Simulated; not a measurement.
**Si₂ (triplet): PBE0, B3LYP over a scan of the distance Si1–Si2, 6-31G**

Aim: run Si₂ (triplet) with these functionals over a scan of the distance Si1–Si2, and hold them against the top wave-function level at the same points.

The runs use an electronic-structure code, Gaussian basis; 6-31G, all electrons in the functionals.

The runs, in order: PBE0, B3LYP, at 1.809 Å; 2.044 Å; 2.255 Å; 2.533 Å; 2.735 Å; 3.152 Å; 3.668 Å; 4.201 Å; 5.074 Å; 6.168 Å; 7.578 Å.

29 further runs of the same task are left out: 19 that didn't finish, 10 set aside as unsound or not needed. Runs told in other sessions of the task aren't counted.

### 1 The geometry

The geometry derives from a PBE0/def2-TZVP stationary point (not a proven minimum). One bond is set to the value named and the two fragments are kept rigid.

2 atoms, charge 0, spin multiplicity 3.

Atoms are counted from 1 here; the program's logs count them from 0.

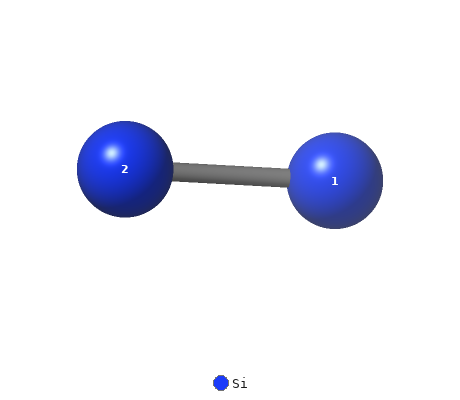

The geometry (silicon blue); atoms are numbered from 1 in the order of the file.

No dispersion term is added. B3LYP takes the VWN-RPA correlation.

The geometry shown and the zero of energy belong to the point 2.255 Å. The yardstick, FCI, and other wave-function levels (R restricted, U unrestricted, valence and pair active spaces) come from earlier runs.

### 2 PBE0, 1.809 Å

File in.yaml:

```yaml
crystal:
  periodic: [false, false, false]
  atoms:
    - {symbol: Si, position_ang: [0.000000, 0.000000, 0.000000]}
    - {symbol: Si, position_ang: [0.000000, 0.000000, 1.809000]}
basis:
  gaussian: {orbitals: 6-31G}
magnetization: {spin_polarized: true, initial_magnetization: 2}
hamiltonian: {xc: {name: PBE0}}
output: {forces: true, orbitals: {seedname: orbitals}}
```

On the command line:

```sh
> dft run in.yaml --threads 1 --pin off --events-out ev --progress --plain --max-ram 2393MiB
```

Log:

```text
Functional definition: PBE0
  name "PBE0"
  cite "Adamo & Barone, J. Chem. Phys. 110, 6158 (1999) doi:10.1063/1.478522"
  cite "Perdew, Burke & Ernzerhof, Phys. Rev. Lett. 77, 3865 (1996) doi:10.1103/PhysRevLett.77.3865"
  parent pbe
  parameter a = 0.25
  parameter kappa = 0.804
  parameter beta = 0.06672455060314922
  exchange = (1 - a)*pbe_x(kappa = kappa, mu = beta*pi^2/3) + a*exact_x
  correlation = pbe_c(beta = beta)
280 factors; integrals over basis functions are off by at most 8.4e-5 eV
mean field evaluation 1: about -15740.7887 eV, gradient 3.5e0 eV
mean field evaluation 2: about -15740.9066 eV, gradient 1.4e0 eV
mean field evaluation 4: about -15740.9285 eV, gradient 1.0e-1 eV
mean field evaluation 8: about -15740.9286 eV, gradient 8.5e-4 eV
mean field -15740.92864752 eV, -578.4684582118 hartree, gradient 1.1e-5 eV, S^2 2.002340; 1 other end points of the search recorded, 0 dependent functions left out
the calculation of the forces begins
reference -15740.92866563 eV, -578.4684588773 hartree; 15, 13 occupied and 11, 13 virtual orbitals, 280 factors
Total energy: -15740.92866563 eV, -578.4684588773 hartree
Atom 0 at     0.000000     0.000000     0.000000 Å, force     0.000000     0.000000   -13.931734 eV/Å
Atom 1 at     0.000000     0.000000     1.809000 Å, force    -0.000000    -0.000000    13.931734 eV/Å
Dipole moment:     0.000000     0.000000     0.000000 e Å
```

Run time: 0.81 s. Hardware: 1 thread of Arm Neoverse V1, shared host.

From the report: ⟨S²⟩ of the determinant 2.002 (pure triplet: 2.00).

Orbitals, density, ELF and potential are computed afterwards from the orbital file.

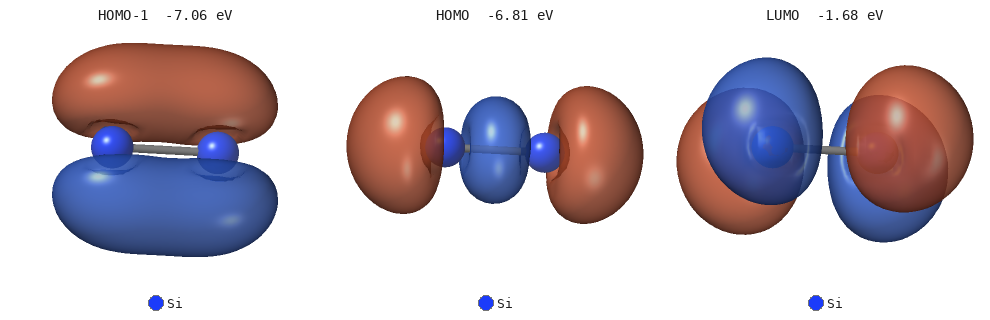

PBE0/6-31G orbitals (alpha spin) near the gap, drawn at the value that encloses 70 % of each; the two colours are the two signs.

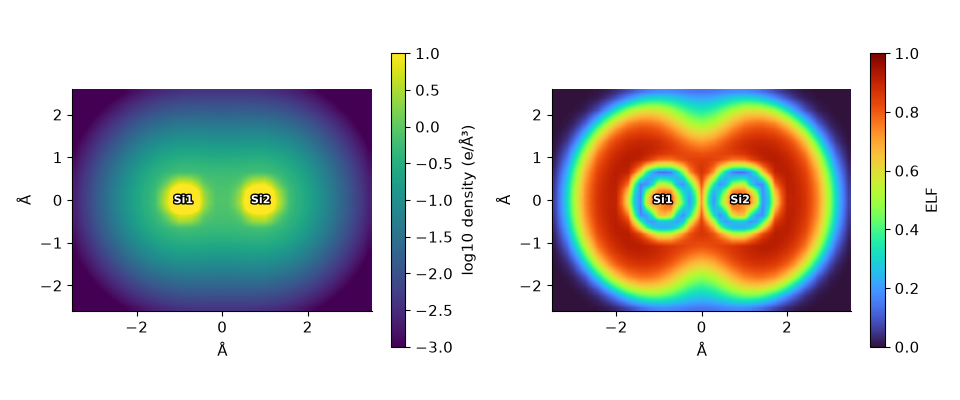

Density (left) and ELF (right) in a plane through or near 2 of the atoms.

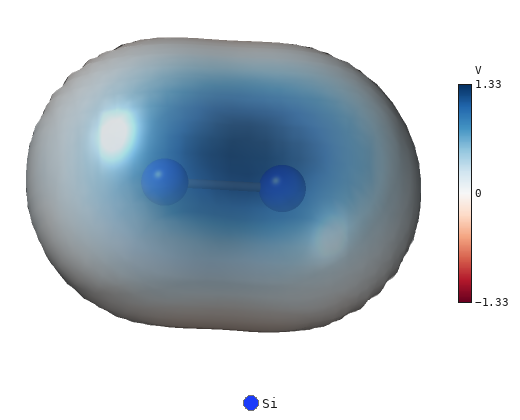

Electrostatic potential on the surface of density 0.002 e/bohr³; red is low, blue high. It runs from -0.24 to 1.33 V.

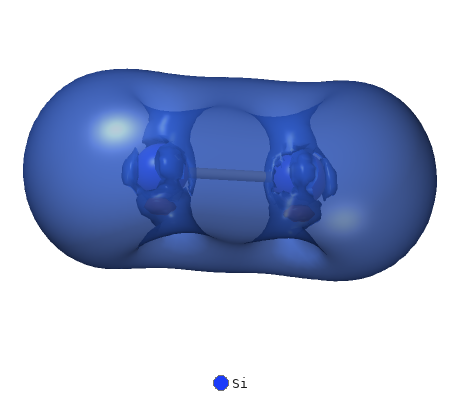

Spin density at ±0.02 e/Å³ (alpha excess blue, beta excess red).

### 3 PBE0, 2.044 Å

Edit in.yaml of step 2 so:

```diff
@@ -4,3 +4,3 @@
     - {symbol: Si, position_ang: [0.000000, 0.000000, 0.000000]}
-    - {symbol: Si, position_ang: [0.000000, 0.000000, 1.809000]}
+    - {symbol: Si, position_ang: [0.000000, 0.000000, 2.044000]}
 basis:
```

Same command.

Log (excerpt; [...] marks lines left out):

```text
Functional definition: PBE0
  name "PBE0"
  cite "Adamo & Barone, J. Chem. Phys. 110, 6158 (1999) doi:10.1063/1.478522"
  cite "Perdew, Burke & Ernzerhof, Phys. Rev. Lett. 77, 3865 (1996) doi:10.1103/PhysRevLett.77.3865"
  parent pbe
[...]
280 factors; integrals over basis functions are off by at most 1.2e-4 eV
[...]
mean field -15742.84035760 eV, -578.5387122613 hartree, gradient 1.3e-5 eV, S^2 2.003302; 3 other end points of the search recorded, 0 dependent functions left out
[...]
reference -15742.84037617 eV, -578.5387129437 hartree; 15, 13 occupied and 11, 13 virtual orbitals, 280 factors
Total energy: -15742.84037617 eV, -578.5387129437 hartree
Atom 0 at     0.000000     0.000000     0.000000 Å, force    -0.000000     0.000000    -3.686096 eV/Å
Atom 1 at     0.000000     0.000000     2.044000 Å, force     0.000000    -0.000000     3.686096 eV/Å
Dipole moment:    -0.000000     0.000000     0.000000 e Å
```

It took 1.1 s on 1 thread of Arm Neoverse V1, shared host.

From the report: ⟨S²⟩ of the determinant 2.003 (pure triplet: 2.00).

### 4 PBE0, 2.255 Å

File in.yaml:

```yaml
crystal:
  periodic: [false, false, false]
  atoms:
    - {symbol: Si, position_ang: [0.000000, 0.000000, 0.000000]}
    - {symbol: Si, position_ang: [0.000000, 0.000000, 2.254714]}
basis:
  gaussian: {orbitals: 6-31G}
magnetization: {spin_polarized: true, initial_magnetization: 2}
hamiltonian: {xc: {name: PBE0}}
output: {orbitals: {seedname: orbitals}}
```

Launched as before.

Log (excerpt; [...] marks lines left out):

```text
Functional definition: PBE0
  name "PBE0"
  cite "Adamo & Barone, J. Chem. Phys. 110, 6158 (1999) doi:10.1063/1.478522"
  cite "Perdew, Burke & Ernzerhof, Phys. Rev. Lett. 77, 3865 (1996) doi:10.1103/PhysRevLett.77.3865"
  parent pbe
[...]
280 factors; integrals over basis functions are off by at most 1.3e-4 eV
[...]
mean field -15743.15870792 eV, -578.5504114200 hartree, gradient 3.2e-6 eV, S^2 2.008442; 10 other end points of the search recorded, 0 dependent functions left out
reference -15743.15872670 eV, -578.5504121100 hartree; 15, 13 occupied and 11, 13 virtual orbitals, 280 factors
Total energy: -15743.15872670 eV, -578.5504121100 hartree
```

It took 2.2 s on 1 thread of Arm Neoverse V1, shared host.

From the report: ⟨S²⟩ of the determinant 2.008 (pure triplet: 2.00).

### 5 PBE0, 2.533 Å

Edit in.yaml of step 4 so:

```diff
@@ -4,3 +4,3 @@
     - {symbol: Si, position_ang: [0.000000, 0.000000, 0.000000]}
-    - {symbol: Si, position_ang: [0.000000, 0.000000, 2.254714]}
+    - {symbol: Si, position_ang: [0.000000, 0.000000, 2.533000]}
 basis:
```

Launched as before.

Log:

```text
Functional definition: PBE0
  name "PBE0"
  cite "Adamo & Barone, J. Chem. Phys. 110, 6158 (1999) doi:10.1063/1.478522"
  cite "Perdew, Burke & Ernzerhof, Phys. Rev. Lett. 77, 3865 (1996) doi:10.1103/PhysRevLett.77.3865"
  parent pbe
  parameter a = 0.25
  parameter kappa = 0.804
  parameter beta = 0.06672455060314922
  exchange = (1 - a)*pbe_x(kappa = kappa, mu = beta*pi^2/3) + a*exact_x
  correlation = pbe_c(beta = beta)
280 factors; integrals over basis functions are off by at most 2.1e-4 eV
mean field evaluation 1: about -15742.9943 eV, gradient 2.2e0 eV
mean field evaluation 2: about -15743.0543 eV, gradient 6.6e-1 eV
mean field evaluation 4: about -15743.0589 eV, gradient 8.6e-2 eV
mean field evaluation 8: about -15743.0590 eV, gradient 9.1e-4 eV
mean field evaluation 16: about -15742.9472 eV, gradient 9.4e-1 eV
mean field -15743.05898058 eV, -578.5467465077 hartree, gradient 1.8e-5 eV, S^2 2.001894; 3 other end points of the search recorded, 0 dependent functions left out
reference -15743.05899993 eV, -578.5467472187 hartree; 15, 13 occupied and 11, 13 virtual orbitals, 280 factors
Total energy: -15743.05899993 eV, -578.5467472187 hartree
```

Run time: 0.72 s. Hardware: 1 thread of Arm Neoverse V1, shared host.

From the report: ⟨S²⟩ of the determinant 2.002 (pure triplet: 2.00).

From 2.255 Å: +9.6 kJ/mol.

Orbitals, density, ELF and potential are computed afterwards from the orbital file.

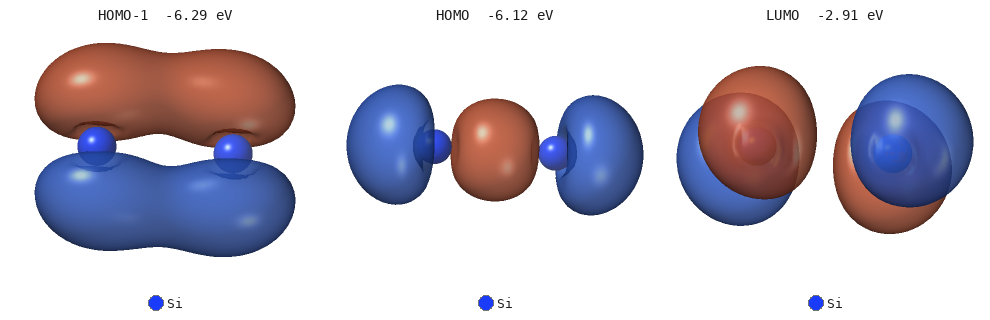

Frontier orbitals at PBE0/6-31G (alpha spin); each surface holds 70 % of the orbital's density, blue and red mark the sign.

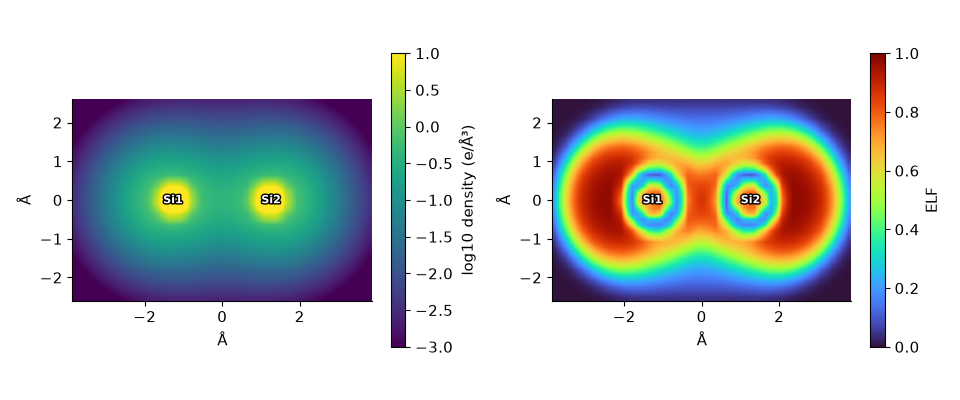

Density (left) and ELF (right) in a plane through or near 2 of the atoms.

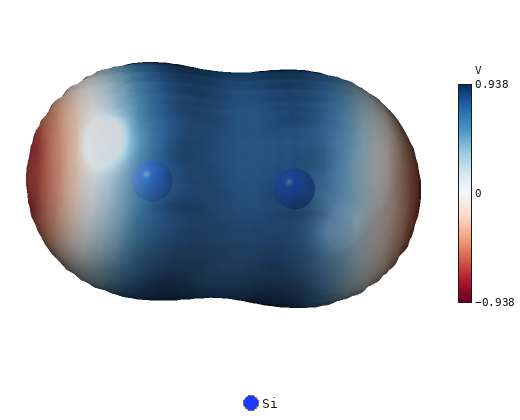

Electrostatic potential on the surface of density 0.002 e/bohr³; red is low, blue high. It runs from -0.66 to 0.94 V.

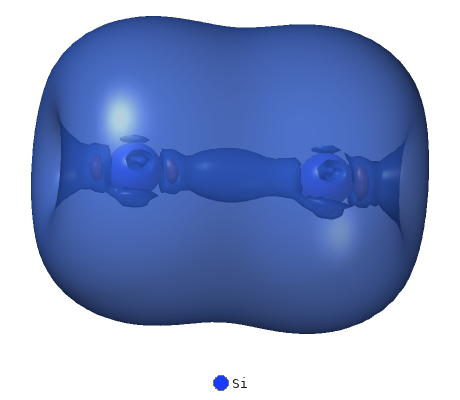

Spin density at ±0.01 e/Å³ (alpha excess blue, beta excess red).

### 6 PBE0, 2.735 Å

File in.yaml:

```yaml
crystal:
  periodic: [false, false, false]
  atoms:
    - {symbol: Si, position_ang: [0.000000, 0.000000, 0.000000]}
    - {symbol: Si, position_ang: [0.000000, 0.000000, 2.735000]}
basis:
  gaussian: {orbitals: 6-31G}
magnetization: {spin_polarized: true, initial_magnetization: 2}
hamiltonian: {xc: {name: PBE0}}
output: {forces: true, orbitals: {seedname: orbitals}}
```

The command is unchanged.

Log (excerpt; [...] marks lines left out):

```text
Functional definition: PBE0
  name "PBE0"
  cite "Adamo & Barone, J. Chem. Phys. 110, 6158 (1999) doi:10.1063/1.478522"
  cite "Perdew, Burke & Ernzerhof, Phys. Rev. Lett. 77, 3865 (1996) doi:10.1103/PhysRevLett.77.3865"
  parent pbe
[...]
280 factors; integrals over basis functions are off by at most 2.1e-4 eV
[...]
mean field -15742.68006351 eV, -578.5328215623 hartree, gradient 2.0e-5 eV, S^2 2.001527; 5 other end points of the search recorded, 0 dependent functions left out
[...]
reference -15742.68008348 eV, -578.5328222962 hartree; 15, 13 occupied and 11, 13 virtual orbitals, 280 factors
Total energy: -15742.68008348 eV, -578.5328222962 hartree
Atom 0 at     0.000000     0.000000     0.000000 Å, force    -0.000000    -0.000000     2.193958 eV/Å
Atom 1 at     0.000000     0.000000     2.735000 Å, force    -0.000000     0.000000    -2.193958 eV/Å
Dipole moment:     0.000000     0.000000    -0.000000 e Å
```

Wall time 0.99 s (1 thread of Arm Neoverse V1, shared host).

From the report: ⟨S²⟩ of the determinant 2.002 (pure triplet: 2.00).

From 2.255 Å: +46.2 kJ/mol.

### 7 PBE0, 3.152 Å

Edit in.yaml of step 6 so:

```diff
@@ -4,3 +4,3 @@
     - {symbol: Si, position_ang: [0.000000, 0.000000, 0.000000]}
-    - {symbol: Si, position_ang: [0.000000, 0.000000, 2.735000]}
+    - {symbol: Si, position_ang: [0.000000, 0.000000, 3.152000]}
 basis:
```

Same command.

Log (excerpt; [...] marks lines left out):

```text
Functional definition: PBE0
  name "PBE0"
  cite "Adamo & Barone, J. Chem. Phys. 110, 6158 (1999) doi:10.1063/1.478522"
  cite "Perdew, Burke & Ernzerhof, Phys. Rev. Lett. 77, 3865 (1996) doi:10.1103/PhysRevLett.77.3865"
  parent pbe
[...]
280 factors; integrals over basis functions are off by at most 1.3e-4 eV
[...]
mean field -15741.67714154 eV, -578.4959648596 hartree, gradient 5.2e-7 eV, S^2 2.000845; 6 other end points of the search recorded, 0 dependent functions left out
[...]
reference -15741.67716274 eV, -578.4959656387 hartree; 15, 13 occupied and 11, 13 virtual orbitals, 280 factors
Total energy: -15741.67716274 eV, -578.4959656387 hartree
Atom 0 at     0.000000     0.000000     0.000000 Å, force     0.000000     0.000000     2.307343 eV/Å
Atom 1 at     0.000000     0.000000     3.152000 Å, force     0.000000     0.000000    -2.307343 eV/Å
Dipole moment:     0.000000    -0.000000     0.000000 e Å
```

Run time: 2 s. Hardware: 1 thread of Arm Neoverse V1, shared host.

From the report: ⟨S²⟩ of the determinant 2.001 (pure triplet: 2.00).

From 2.255 Å: +142.9 kJ/mol.

### 8 PBE0, 3.668 Å

Edit in.yaml of step 7 so:

```diff
@@ -4,3 +4,3 @@
     - {symbol: Si, position_ang: [0.000000, 0.000000, 0.000000]}
-    - {symbol: Si, position_ang: [0.000000, 0.000000, 3.152000]}
+    - {symbol: Si, position_ang: [0.000000, 0.000000, 3.668000]}
 basis:
```

Same command.

Log (excerpt; [...] marks lines left out):

```text
Functional definition: PBE0
  name "PBE0"
  cite "Adamo & Barone, J. Chem. Phys. 110, 6158 (1999) doi:10.1063/1.478522"
  cite "Perdew, Burke & Ernzerhof, Phys. Rev. Lett. 77, 3865 (1996) doi:10.1103/PhysRevLett.77.3865"
  parent pbe
[...]
280 factors; integrals over basis functions are off by at most 1.7e-4 eV
[...]
mean field -15740.77146245 eV, -578.4626817669 hartree, gradient 4.7e-6 eV, S^2 2.953057; 31 other end points of the search recorded, 0 dependent functions left out
[...]
reference -15740.77148571 eV, -578.4626826219 hartree; 15, 13 occupied and 11, 13 virtual orbitals, 280 factors
Total energy: -15740.77148571 eV, -578.4626826219 hartree
Atom 0 at     0.000000     0.000000     0.000000 Å, force    -0.000000    -0.000000     1.078112 eV/Å
Atom 1 at     0.000000     0.000000     3.668000 Å, force    -0.000000     0.000000    -1.078112 eV/Å
Dipole moment:     0.000000    -0.000000    -0.273174 e Å
```

Run time: 17 s. Hardware: 1 thread of Arm Neoverse V1, shared host.

From the report: ⟨S²⟩ of the determinant 2.953 (pure triplet: 2.00). The determinant of PBE0 (⟨S²⟩ 2.95) is far from a pure spin state, so its energy mixes those of several spin states; that is harmless only where they are near-degenerate.

From 2.255 Å: +230.3 kJ/mol.

### 9 PBE0, 4.201 Å

Edit in.yaml of step 8 so:

```diff
@@ -4,3 +4,3 @@
     - {symbol: Si, position_ang: [0.000000, 0.000000, 0.000000]}
-    - {symbol: Si, position_ang: [0.000000, 0.000000, 3.668000]}
+    - {symbol: Si, position_ang: [0.000000, 0.000000, 4.201000]}
 basis:
```

Same command.

Log (excerpt; [...] marks lines left out):

```text
Functional definition: PBE0
  name "PBE0"
  cite "Adamo & Barone, J. Chem. Phys. 110, 6158 (1999) doi:10.1063/1.478522"
  cite "Perdew, Burke & Ernzerhof, Phys. Rev. Lett. 77, 3865 (1996) doi:10.1103/PhysRevLett.77.3865"
  parent pbe
[...]
280 factors; integrals over basis functions are off by at most 2.1e-4 eV
[...]
mean field -15740.40730159 eV, -578.4492991023 hartree, gradient 4.3e-8 eV, S^2 2.987429; 42 other end points of the search recorded, 0 dependent functions left out
[...]
reference -15740.40732751 eV, -578.4493000548 hartree; 15, 13 occupied and 11, 13 virtual orbitals, 280 factors
Total energy: -15740.40732751 eV, -578.4493000548 hartree
Atom 0 at     0.000000     0.000000     0.000000 Å, force    -0.000000    -0.000000     0.390143 eV/Å
Atom 1 at     0.000000     0.000000     4.201000 Å, force    -0.000000     0.000000    -0.390143 eV/Å
Dipole moment:     0.000000     0.000000    -0.356130 e Å
```

Wall time 28 s (1 thread of Arm Neoverse V1, shared host).

From the report: ⟨S²⟩ of the determinant 2.987 (pure triplet: 2.00). The determinant of PBE0 (⟨S²⟩ 2.99) is far from a pure spin state, so its energy mixes those of several spin states; that is harmless only where they are near-degenerate.

From 2.255 Å: +265.5 kJ/mol.

### 10 PBE0, 5.074 Å

File in.yaml:

```yaml
crystal:
  periodic: [false, false, false]
  atoms:
    - {symbol: Si, position_ang: [0.000000, 0.000000, 0.000000]}
    - {symbol: Si, position_ang: [0.000000, 0.000000, 5.074000]}
basis:
  gaussian: {orbitals: 6-31G}
magnetization: {spin_polarized: true, initial_magnetization: 2}
hamiltonian: {xc: {name: PBE0}}
output: {orbitals: {seedname: orbitals}}
```

The command is unchanged.

Log (excerpt; [...] marks lines left out):

```text
Functional definition: PBE0
  name "PBE0"
  cite "Adamo & Barone, J. Chem. Phys. 110, 6158 (1999) doi:10.1063/1.478522"
  cite "Perdew, Burke & Ernzerhof, Phys. Rev. Lett. 77, 3865 (1996) doi:10.1103/PhysRevLett.77.3865"
  parent pbe
[...]
280 factors; integrals over basis functions are off by at most 2.6e-4 eV
[...]
mean field -15740.23479449 eV, -578.4429595833 hartree, gradient 9.7e-7 eV, S^2 2.999045; 36 other end points of the search recorded, 0 dependent functions left out
reference -15740.23482246 eV, -578.4429606111 hartree; 15, 13 occupied and 11, 13 virtual orbitals, 280 factors
Total energy: -15740.23482246 eV, -578.4429606111 hartree
```

Run time: 38 s. Hardware: 1 thread of Arm Neoverse V1, shared host.

From the report: ⟨S²⟩ of the determinant 2.999 (pure triplet: 2.00). The determinant of PBE0 (⟨S²⟩ 3.00) is far from a pure spin state, so its energy mixes those of several spin states; that is harmless only where they are near-degenerate.

From 2.255 Å: +282.1 kJ/mol.

### 11 PBE0, 6.168 Å

Edit in.yaml of step 10 so:

```diff
@@ -4,3 +4,3 @@
     - {symbol: Si, position_ang: [0.000000, 0.000000, 0.000000]}
-    - {symbol: Si, position_ang: [0.000000, 0.000000, 5.074000]}
+    - {symbol: Si, position_ang: [0.000000, 0.000000, 6.168000]}
 basis:
```

Launched as before.

Log (excerpt; [...] marks lines left out):

```text
Functional definition: PBE0
  name "PBE0"
  cite "Adamo & Barone, J. Chem. Phys. 110, 6158 (1999) doi:10.1063/1.478522"
  cite "Perdew, Burke & Ernzerhof, Phys. Rev. Lett. 77, 3865 (1996) doi:10.1103/PhysRevLett.77.3865"
  parent pbe
[...]
280 factors; integrals over basis functions are off by at most 3.0e-4 eV
[...]
mean field -15740.19371266 eV, -578.4414498538 hartree, gradient 1.9e-6 eV, S^2 2.999962; 23 other end points of the search recorded, 0 dependent functions left out
reference -15740.19374199 eV, -578.4414509317 hartree; 15, 13 occupied and 11, 13 virtual orbitals, 280 factors
Total energy: -15740.19374199 eV, -578.4414509317 hartree
```

Run time: 22 s. Hardware: 1 thread of Arm Neoverse V1, shared host.

From the report: ⟨S²⟩ of the determinant 3.000 (pure triplet: 2.00). The determinant of PBE0 (⟨S²⟩ 3.00) is far from a pure spin state, so its energy mixes those of several spin states; that is harmless only where they are near-degenerate.

From 2.255 Å: +286.1 kJ/mol.

Orbitals, density, ELF and potential are computed afterwards from the orbital file.

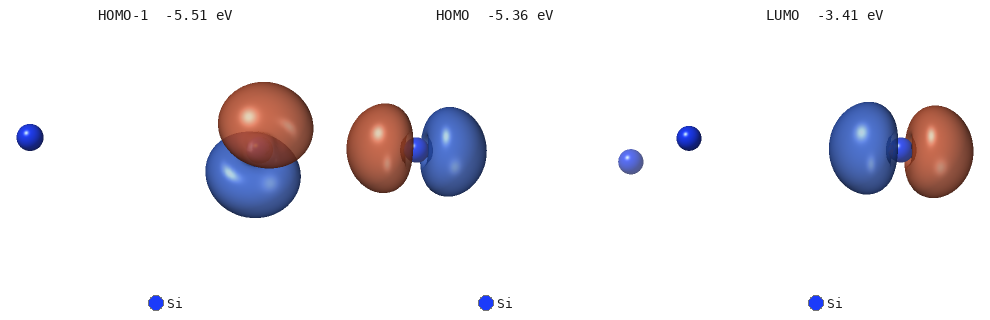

Frontier orbitals at PBE0/6-31G (alpha spin); each surface holds 70 % of the orbital's density, blue and red mark the sign.

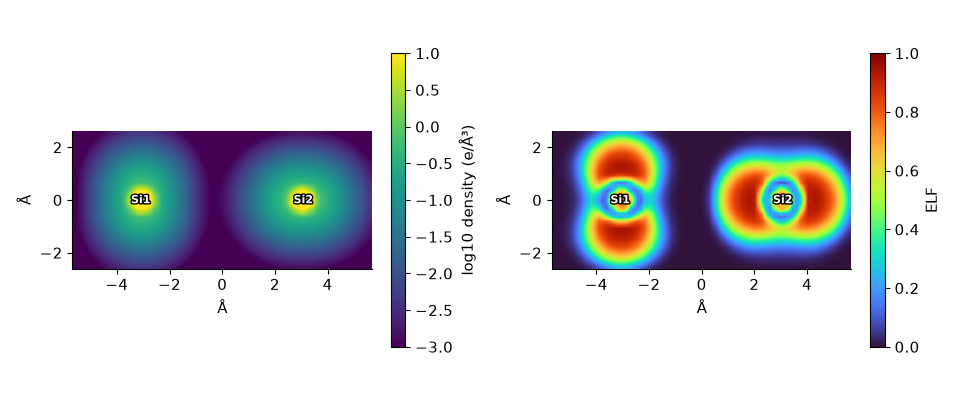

Density (left) and ELF (right) in a plane through or near 2 of the atoms.

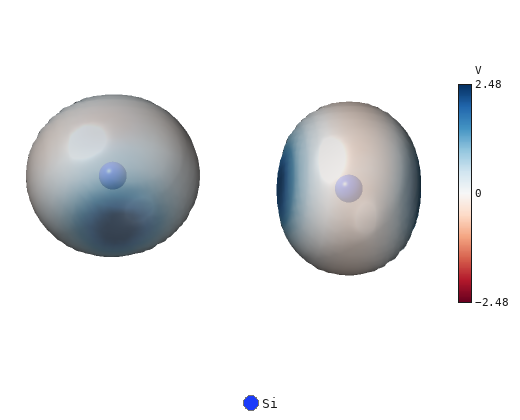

Electrostatic potential on the surface of density 0.002 e/bohr³; red is low, blue high. It runs from -0.32 to 2.48 V.

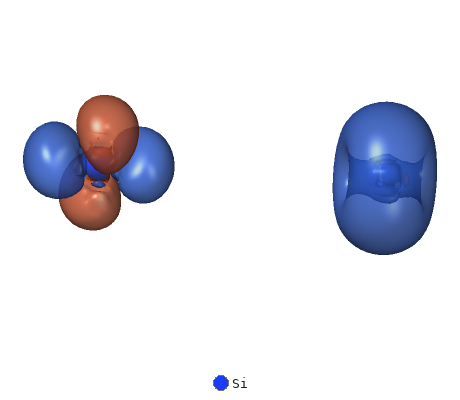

Spin density at ±0.05 e/Å³ (alpha excess blue, beta excess red).

(Continued in part 2 of 2.)
